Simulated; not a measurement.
# Geometry relaxation of Gd$_{2}$Bi$_{4}$BrO$_{8}$ (part 1 of 3)

The run: geometry relaxation of Gd$_{2}$Bi$_{4}$BrO$_{8}$ (defect cell, 15 atoms in the cell). Method and program: DFT PBEsol+U, scalar-relativistic, plane waves, PAW, Ueff = 6 eV on Gd f, spin-polarised.

The structure derives from an entry of the Crystallography Open Database. It belongs to a series of runs on one base structure; here: V_Br, charge +0, atoms relaxed at the host's cell. Figures and captions count atoms from 1; the log counts them from 0 in places.

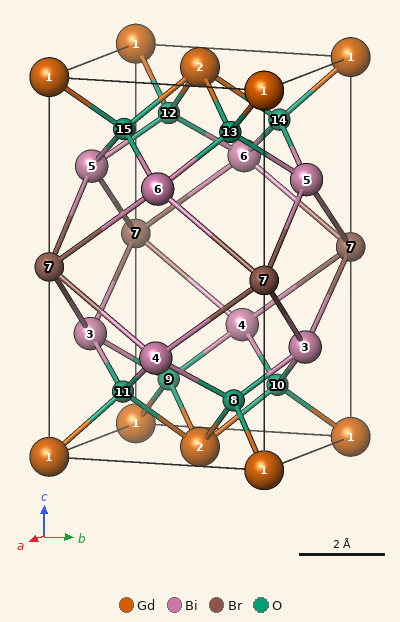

Figure 1. The input geometry (ball-and-stick view of the cell of the calculation, seen slightly off an axis; atoms are numbered from 1 in the order of the input). An atom can appear more than once, as a periodic image.

Input file
```yaml
crystal:
  lattice:
    - [3.8901117825, 3.8901117825, 0.0]
    - [3.8901117825, -3.8901117825, 0.0]
    - [0.0, 0.0, -9.1308812389]
  atoms:
    - { symbol: Gd, position: [0.0, 0.0, 1.0], spin: 7.57 }
    - { symbol: Gd, position: [0.5, 0.5, 1.0], spin: 7.57 }
    - { symbol: Bi, position: [0.5077724847, -0.0071712075, 0.2808972223] }
    - { symbol: Bi, position: [0.0004416713, 0.4958857479, 0.2776062229] }
    - { symbol: Bi, position: [0.496799599, -0.0054372931, 0.7210687013] }
    - { symbol: Bi, position: [0.0010343525, 0.504771414, 0.723116469] }
    - { symbol: Br, position: [0.0, 0.0, 0.5] }
    - { symbol: O, position: [0.7379515706, 0.7528992312, 0.1522295968] }
    - { symbol: O, position: [0.2496305894, 0.2536096619, 0.1470949941] }
    - { symbol: O, position: [0.2394659504, 0.7561149855, 0.1492702259] }
    - { symbol: O, position: [0.7583969703, 0.2456140975, 0.1592115251] }
    - { symbol: O, position: [0.2513422831, 0.2552839808, 0.8483554865] }
    - { symbol: O, position: [0.7516966629, 0.7425170329, 0.8600292279] }
    - { symbol: O, position: [0.2474503544, 0.7678640938, 0.8488996653] }
    - { symbol: O, position: [0.7561233445, 0.2502202383, 0.8507349444] }
  host:
    lattice:
      - [3.8901117825, 0.0, 0.0]
      - [0.0, 3.8901117825, 0.0]
      - [0.0, 0.0, 9.1308812389]
    atoms:
      - { symbol: Gd, position: [0.0, 0.0, 0.0] }
      - { symbol: Bi, position: [0.5, 0.5, 0.7258918972] }
      - { symbol: Bi, position: [0.5, 0.5, 0.2741081028] }
      - { symbol: Br, position: [0.0, 0.0, 0.5] }
      - { symbol: O, position: [0.5, 0.0, 0.846385102] }
      - { symbol: O, position: [0.0, 0.5, 0.846385102] }
      - { symbol: O, position: [0.5, 0.0, 0.153614898] }
      - { symbol: O, position: [0.0, 0.5, 0.153614898] }
basis:
  ecutwfc: 420
  xc_grid: 2
kpoints:
  mp_grid: { grid: [3, 3, 2], shift: [0.0, 0.0, 0.5] }
hamiltonian:
  xc: pbesol
  hubbard: { sites: [{ species: Gd, l: f, u_eff: 6.0 }] }
scf:
  occupations: { method: gaussian, width: 0.02 }
  lower_state_search: "off"
output:
  forces: true
  stress: false
  eigenvalues: true
  populations: true
  hubbard: { sites: [{ species: Gd, l: f }] }
  charged_corrections: { defect_position: [0.5, 0.5, 0.5] }
magnetization:
  spin_polarized: true
relax:
  adjacent_minimum: "off"
  f_tol: 0.03
  max_steps: 40
```

Command:
```bash
dft run input.yaml --threads 8 --pin off --max-ram 14336MiB --backend cpu --events-out ev --progress --plain --runs-dir out
```

What the program printed
```
Gd: projections on atomic orbitals take those of the free atom [Kr 4d10] 4f7 5s2 5p6 5d1 6s2, of charge +0.00 (hamiltonian.pseudopotentials.projection_atoms); the dataset's partial waves leave at most 2.5e-4 of an orbital's norm unspanned inside its sphere
Bi: projections on atomic orbitals take those of the free atom [Xe 4f14] 5d10 6s2 6p3, of charge +0.00 (hamiltonian.pseudopotentials.projection_atoms); the dataset's partial waves leave at most 4.7e-5 of an orbital's norm unspanned inside its sphere
Br: projections on atomic orbitals take those of the free atom [Ar 3d10] 4s2 4p5, of charge +0.00 (hamiltonian.pseudopotentials.projection_atoms); the dataset's partial waves leave at most 2.8e-6 of an orbital's norm unspanned inside its sphere
O: projections on atomic orbitals take those of the free atom [He] 2s2 2p4, of charge +0.00 (hamiltonian.pseudopotentials.projection_atoms); the dataset's partial waves leave at most 1.9e-8 of an orbital's norm unspanned inside its sphere
Engine: dft, aarch64-unknown-linux-gnu
Pseudopotentials: kind: paw
Pseudopotential: Gd, paw, valence charge 18, recommended cutoff 420 eV (normal), Gd.paw
Pseudopotential: Bi, paw, valence charge 15, recommended cutoff 420 eV (normal), Bi.paw
Pseudopotential: Br, paw, valence charge 7, recommended cutoff 420 eV (normal), Br.paw
Pseudopotential: O, paw, valence charge 6, recommended cutoff 420 eV (normal), O.paw
Functional definition: PBEsol
  exchange = pbesol_x
  correlation = pbesol_c
Crystal: 15 atoms, lattice volume = 276.355 Å³
Basis set: ecut = 420 eV, 5379 PW (Γ), exchange–correlation on 80×80×128 points (8 copies of the dense FFT grid, shifted against one another)
Bands: 100, of which v1, the nominal top of the filled ones, is band 76 counted from 1 (75 counted from 0)
Symmetry: 1 space group operations
Space group: P1 (ITA 1), of the structure as read, at distance tolerance 6.5e-5 Å
Magnetic group: BNS 1.1 (UNI 1), of the structure as read, at distance tolerance 6.5e-5 Å
k-points: 9 of 18 (time reversal used)
Non-local potential: Gd, projectors of the file, l = 0: 3, l = 1: 2, l = 2: 2, l = 3: 3
Non-local potential: Bi, projectors of the file, l = 0: 2, l = 1: 2, l = 2: 2, l = 3: 2
Non-local potential: Br, projectors of the file, l = 0: 2, l = 1: 2, l = 2: 2
Non-local potential: O, projectors of the file, l = 0: 2, l = 1: 2, l = 2: 1
PAW form: soft (Blöchl's): semilocal exchange-correlation on the pseudo side does not see the compensation charge
PAW frozen core: Gd, regenerated for the run's functional, and the local potential with it (the file was generated under x = pbe(κ = 0.804, μ = 0.2195149727645171), c = pbe(β = 0.06672455060314922))
PAW frozen core: Bi, regenerated for the run's functional, and the local potential with it (the file was generated under x = pbe(κ = 0.804, μ = 0.2195149727645171), c = pbe(β = 0.06672455060314922))
PAW frozen core: Br, regenerated for the run's functional, and the local potential with it (the file was generated under x = pbe(κ = 0.804, μ = 0.2195149727645171), c = pbe(β = 0.06672455060314922))
PAW frozen core: O, regenerated for the run's functional, and the local potential with it (the file was generated under x = pbe(κ = 0.804, μ = 0.2195149727645171), c = pbe(β = 0.06672455060314922))
PAW one-centre angular grid: Gd, 590 points (default); XC on 64 Gauss nodes
PAW one-centre angular grid: Bi, 590 points (default); XC on 64 Gauss nodes
PAW one-centre angular grid: Br, 110 points (default); XC on 64 Gauss nodes
PAW one-centre angular grid: O, 110 points (default); XC on 64 Gauss nodes
Initial density: superposition of atomic densities (chi_scale 0.1, normalization cell, long waves kept (reshape's long-wave potential 0.39 eV rms))
Starting moments: Σ|m| = 15.14 μB on 2 of 15 sites
Initial wavefunctions: pseudopotential atomic-orbital guess
Functional: x = pbesol(κ = 0.804, μ = 0.12345679012345678), c = pbesol(β = 0.046)
SCF iter   1: F=—  HF=-74654.004056 eV  |F-HF|=—  |Δ(HF+E_count)|=         —  Δρ=1.24e-1 (↑1.24e-1 ↓9.61e-2)  dr2=4.38e1  dr2_m=2.64e1  M=13.000 μB ∫|m|=13.448 μB  β_m=0.30  ethr=3.10e-3  ⟨swp⟩=6.2  Hψ=6620  notcnv=0  defer=3
preconditioner: auto → Kerker (q_TF=auto, 2.467 Å⁻¹)  [metal: Δε(μ)=0.000 eV  Ē_g=15.719 eV  σ=0.020 eV  W_gap=0.01  n_scr=66 (ndim 8)  ℏωp=27.1 eV  f_vac=0.066  D(μ)=71.01/eV (n_scr^D=1486)]
spin=Collinear: Kerker preconditioning applied to the charge; magnetization (m = ρ↑ − ρ↓) channel mixes plain (no charge-response kernel on spin).
SCF iter   2: F=—  HF=-74654.564389 eV  |F-HF|=—  |Δ(HF+E_count)|=   5.60e-1  Δρ=1.02e-1 (↑8.37e-2 ↓1.02e-1)  dr2=8.98e0  dr2_m=2.09e1  M=14.095 μB ∫|m|=14.610 μB  β_m=1.00  ethr=3.10e-3  ⟨swp⟩=3.6  Hψ=3790  notcnv=0  defer=245
preconditioner: auto → Resta (q_TF=auto, 2.467 Å⁻¹)  ε∞=3.8  [insulator: Δε(μ)=0.301 eV  Ē_g=16.275 eV  σ=0.020 eV  W_gap=0.65  n_scr=66 (ndim 8)  ℏωp=27.1 eV  f_vac=0.066  D(μ)=10.57/eV (n_scr^D=82)  ε∞_Penn≈3.8]
spin=Collinear: Resta preconditioning applied to the charge; magnetization (m = ρ↑ − ρ↓) channel mixes plain (no charge-response kernel on spin).
SCF iter   3: F=—  HF=-74649.991306 eV  |F-HF|=—  |Δ(HF+E_count)|=    4.57e0  Δρ=1.84e-2 (↑1.52e-2 ↓1.84e-2)  dr2=3.24e0  dr2_m=2.23e-1  M=14.111 μB ∫|m|=14.348 μB  β_m=1.00  ethr=3.10e-3  ⟨swp⟩=3.7  Hψ=4248  notcnv=0  defer=196
SCF iter   4: F=—  HF=-74652.180918 eV  |F-HF|=—  |Δ(HF+E_count)|=    2.19e0  Δρ=6.68e-3 (↑6.68e-3 ↓5.63e-3)  dr2=5.58e-1  dr2_m=8.69e-3  M=14.111 μB ∫|m|=14.257 μB  β_m=1.00  ethr=2.15e-3  ⟨swp⟩=3.4  Hψ=3837  notcnv=0  defer=221
SCF iter   5: F=—  HF=-74653.842717 eV  |F-HF|=—  |Δ(HF+E_count)|=    1.66e0  Δρ=3.80e-3 (↑3.80e-3 ↓2.16e-3)  dr2=9.57e-2  dr2_m=8.14e-3  M=14.111 μB ∫|m|=14.251 μB  β_m=0.30  ethr=3.70e-4  ⟨swp⟩=4.2  Hψ=3834  notcnv=0  defer=235
Mixer restart at iter 5: flushing history
spin-set hold released at iteration 5 (site moments contracting): the magnetisation degrees of freedom join the quasi-Newton model from the next iteration; the mixer history was flushed
SCF iter   6: F=—  HF=-74654.626010 eV  |F-HF|=—  |Δ(HF+E_count)|=   7.83e-1  Δρ=2.30e-3 (↑2.30e-3 ↓1.61e-3)  dr2=4.39e-2  dr2_m=2.55e-3  M=14.111 μB ∫|m|=14.251 μB  β_m=0.62  ethr=6.34e-5  ⟨swp⟩=4.6  Hψ=4244  notcnv=0  defer=225
SCF iter   7: F=—  HF=-74655.421690 eV  |F-HF|=—  |Δ(HF+E_count)|=   7.96e-1  Δρ=8.59e-4 (↑8.59e-4 ↓6.92e-4)  dr2=5.34e-3  dr2_m=6.35e-4  M=14.111 μB ∫|m|=14.249 μB  β_m=0.57  ethr=2.91e-5  ⟨swp⟩=4.7  Hψ=4337  notcnv=0  defer=206
SCF iter   8: F=—  HF=-74655.420259 eV  |F-HF|=—  |Δ(HF+E_count)|=   1.43e-3  Δρ=6.24e-4 (↑6.24e-4 ↓3.32e-4)  dr2=1.72e-3  dr2_m=3.70e-4  M=14.111 μB ∫|m|=14.249 μB  β_m=0.78  ethr=3.53e-6  ⟨swp⟩=4.8  Hψ=3612  notcnv=0  defer=211
SCF iter   9: F=—  HF=-74655.420973 eV  |F-HF|=—  |Δ(HF+E_count)|=   7.14e-4  Δρ=2.00e-4 (↑2.00e-4 ↓1.96e-4)  dr2=5.57e-4  dr2_m=7.38e-6  M=14.111 μB ∫|m|=14.250 μB  β_m=0.87  ethr=1.14e-6  ⟨swp⟩=2.3  Hψ=3055  notcnv=0  defer=207
SCF iter  10: F=—  HF=-74655.421196 eV  |F-HF|=—  |Δ(HF+E_count)|=   2.23e-4  Δρ=2.01e-4 (↑1.99e-4 ↓2.01e-4)  dr2=5.32e-4  dr2_m=2.82e-7  M=14.111 μB ∫|m|=14.250 μB  β_m=0.70  ethr=3.69e-7  ⟨swp⟩=2.6  Hψ=2663  notcnv=0  defer=206
SCF iter  11: F=-74655.421137 eV  HF=-74655.421127 eV  |F-HF|=9.97e-6  |Δ(HF+E_count)|=   6.87e-5  Δρ=4.39e-5 (↑4.39e-5 ↓3.34e-5)  dr2=2.25e-5  dr2_m=7.61e-7  M=14.111 μB ∫|m|=14.250 μB  ethr=1.49e-8  ⟨swp⟩=13.4  Hψ=11014  notcnv=0
SCF 1 converged in 11 iterations: F = -74655.421137 eV  dr2 = 2.25e-5
  greatest PAW one-centre occupation: 0.999 electrons in one spin orbital (limit 2), on the Gd atom at site 0 (counted from 0), in its partial waves of l = 0
relax step   1: F+E_penalty+E_count = -74655.42113743 eV  Δ(F+E_penalty+E_count) = +0.000e0 eV  max|allowed force component| = 1.289e0 eV/Å  Δτ_max = 0.0000 Å  (11 SCF iters, dr2 threshold 2.25e-5 eV, accepted)
Initial density: handed on by an earlier stage of this run
Starting moments: Σ|m| = 15.14 μB on 2 of 15 sites; this step starts from the density that it was given
Initial wavefunctions: those handed on with the density
iter 1 solved again at ethr=1.26e-4 eV; its pass at ethr=3.10e-3 eV (dr2=1.90e-1 eV) is discarded
SCF iter   1: F=—  HF=-74655.569940 eV  |F-HF|=—  |Δ(HF+E_count)|=         —  Δρ=1.06e-2 (↑9.55e-3 ↓1.06e-2)  dr2=1.97e-1  dr2_m=1.81e-1  M=14.715 μB ∫|m|=14.758 μB  β_m=0.30  ethr=1.26e-4  ⟨swp⟩=1.9  Hψ=6654  notcnv=0  defer=201
preconditioner: auto → Kerker (q_TF=auto, 2.467 Å⁻¹)  [metal: Δε(μ)=0.021 eV  Ē_g=16.894 eV  σ=0.020 eV  W_gap=0.47  n_scr=66 (ndim 8)  ℏωp=27.1 eV  f_vac=0.091  D(μ)=15.44/eV (n_scr^D=140)]
spin=Collinear: Kerker preconditioning applied to the charge; magnetization (m = ρ↑ − ρ↓) channel mixes plain (no charge-response kernel on spin).
SCF iter   2: F=—  HF=-74655.589115 eV  |F-HF|=—  |Δ(HF+E_count)|=   1.92e-2  Δρ=7.55e-3 (↑6.76e-3 ↓7.55e-3)  dr2=9.90e-2  dr2_m=9.54e-2  M=14.778 μB ∫|m|=14.818 μB  β_m=0.64  ethr=1.26e-4  ⟨swp⟩=3.1  Hψ=2073  notcnv=0  defer=201
preconditioner: auto → Resta (q_TF=auto, 2.467 Å⁻¹)  ε∞=3.6  [insulator: Δε(μ)=0.060 eV  Ē_g=16.883 eV  σ=0.020 eV  W_gap=0.66  n_scr=66 (ndim 8)  ℏωp=27.1 eV  f_vac=0.091  D(μ)=9.69/eV (n_scr^D=66)  ε∞_Penn≈3.6]
spin=Collinear: Resta preconditioning applied to the charge; magnetization (m = ρ↑ − ρ↓) channel mixes plain (no charge-response kernel on spin).
SCF iter   3: F=—  HF=-74655.626959 eV  |F-HF|=—  |Δ(HF+E_count)|=   3.78e-2  Δρ=1.56e-3 (↑1.27e-3 ↓1.56e-3)  dr2=2.36e-2  dr2_m=7.85e-4  M=14.778 μB ∫|m|=14.837 μB  β_m=0.59  ethr=6.56e-5  ⟨swp⟩=3.0  Hψ=3426  notcnv=0  defer=202
SCF iter   4: F=—  HF=-74655.623212 eV  |F-HF|=—  |Δ(HF+E_count)|=   3.75e-3  Δρ=4.82e-4 (↑4.82e-4 ↓4.22e-4)  dr2=2.63e-3  dr2_m=1.41e-4  M=14.778 μB ∫|m|=14.840 μB  β_m=0.80  ethr=1.56e-5  ⟨swp⟩=3.3  Hψ=2758  notcnv=0  defer=203
SCF iter   5: F=—  HF=-74655.623073 eV  |F-HF|=—  |Δ(HF+E_count)|=   1.40e-4  Δρ=2.15e-4 (↑2.15e-4 ↓2.03e-4)  dr2=6.19e-4  dr2_m=1.23e-5  M=14.778 μB ∫|m|=14.838 μB  β_m=0.75  ethr=1.74e-6  ⟨swp⟩=2.1  Hψ=2618  notcnv=0  defer=205
SCF iter   6: F=—  HF=-74655.623044 eV  |F-HF|=—  |Δ(HF+E_count)|=   2.87e-5  Δρ=1.37e-4 (↑1.37e-4 ↓1.26e-4)  dr2=1.81e-4  dr2_m=7.14e-6  M=14.778 μB ∫|m|=14.839 μB  β_m=0.68  ethr=4.10e-7  ⟨swp⟩=2.9  Hψ=2654  notcnv=0  defer=206
SCF iter   7: F=-74655.623025 eV  HF=-74655.623031 eV  |F-HF|=5.91e-6  |Δ(HF+E_count)|=   1.31e-5  Δρ=5.07e-5 (↑4.60e-5 ↓5.07e-5)  dr2=2.63e-5  dr2_m=2.35e-6  M=14.778 μB ∫|m|=14.839 μB  ethr=6.62e-8  ⟨swp⟩=12.1  Hψ=9153  notcnv=0
SCF 2 converged in 7 iterations: F = -74655.623025 eV  dr2 = 2.63e-5
  greatest PAW one-centre occupation: 0.999 electrons in one spin orbital (limit 2), on the Gd atom at site 1 (counted from 0), in its partial waves of l = 0
relax step   2: F+E_penalty+E_count = -74655.62302496 eV  Δ(F+E_penalty+E_count) = -2.019e-1 eV  max|allowed force component| = 5.507e-1 eV/Å  Δτ_max = 0.1482 Å  (7 SCF iters, dr2 threshold 1.00e-4 eV, accepted)
```

The PBEsol+U relaxation behind this (15 atoms in its input) took 42 s of wall time on 8 threads of Arm Neoverse V2, with a peak memory of 1.5 GiB. The machine was shared, so the time is rough. The program was a development build.
